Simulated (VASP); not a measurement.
# How the atoms of MoTe₂ vibrate

MoTe₂ in the hexagonal space group P6₃/mmc, a = 3.503 Å and c = 14.133 Å. Drawn are three of the zone-centre modes. The arrows give direction and relative size of each atom's displacement. Modes computed with PBEsol in VASP (8 × 8 × 2 k-points).

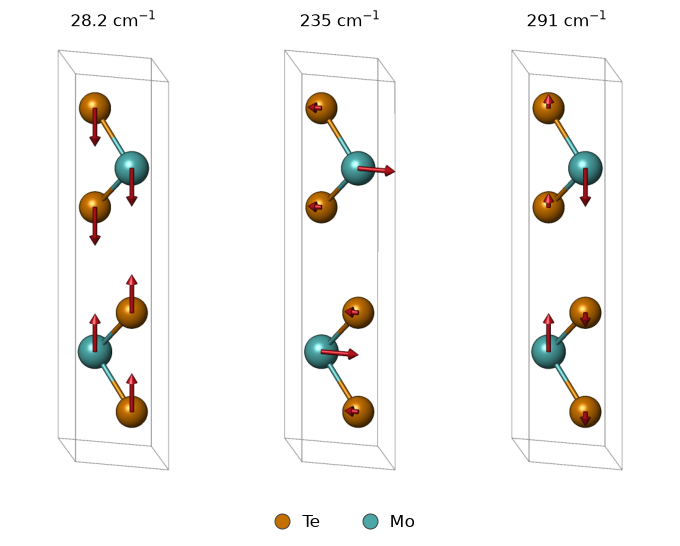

- The mode at 28.2 cm⁻¹: Te has 73 % of the kinetic energy.
- The mode at 235 cm⁻¹ is twofold, so the motion can also point elsewhere; in it Mo has 73 % of the kinetic energy.
- The mode at 291 cm⁻¹: Mo has 73 % of the kinetic energy.

Its layers are held together partly by dispersion forces, which PBEsol leaves out, so spacings and soft modes between them are uncertain.

The run (VASP, finite displacements and strains, PBEsol, Te2Mo, 6 atoms, k-mesh 8×8×2, cutoff 650 eV) took 27 min on 4 MPI ranks of Intel Xeon Platinum 8259CL at 2.50GHz (Skylake/Cascade Lake), shared host.
